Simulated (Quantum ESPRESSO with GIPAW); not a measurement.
# Calculated ³¹P NMR of Li₃PO₄

Li₃PO₄ (space group Pmn2₁, No. 31). GIPAW with PBEsol, as programmed for Quantum ESPRESSO, gave the shielding tensors, after the atoms had been relaxed in the given cell. Shifts (zero: 85 % H₃PO₄ in water) follow from the shieldings by a line fitted to 8 measured values of other solids, which scatter about it by 1.1 ppm. The spectrum is drawn from the tensors for spinning at 15 kHz in 14.1 T, with lines 1.2 ppm wide; couplings between nuclei are left out.

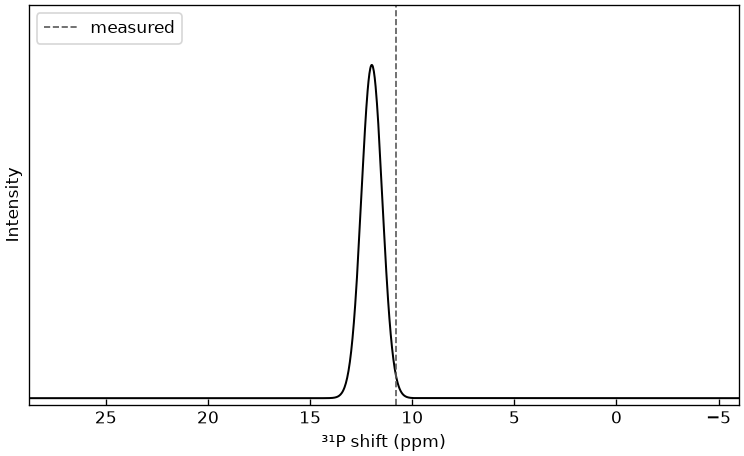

All P atoms are equivalent, each with four O at 1.56 Å, none of them bridging.

Measured shift (dashed): 10.8 ppm, in “Formation of Geopolymers Using Sodium Silicate Solution and Aluminum Orthophosphate” (2020, PMC7560488), which quotes earlier work. The calculation misses it by 1.2 ppm.

Wall times in the study that this comes from, which may hold more runs than are used here (PBEsol, Li3PO4, 16 atoms, k-mesh 3×3×3, cutoff 55 Ry), all on 4 MPI ranks of Arm Neoverse N1, shared host:

| program | run | wall time |
| --- | --- | --- |
| Quantum ESPRESSO's pw.x | SCF | 92 s |
| Quantum ESPRESSO's gipaw.x | NMR shieldings | 16 min |

Each time is that of one step. Some steps read the files of earlier runs, which need not all be listed here.

[This study's Quantum ESPRESSO runs used a patched development version (8.0dev).]
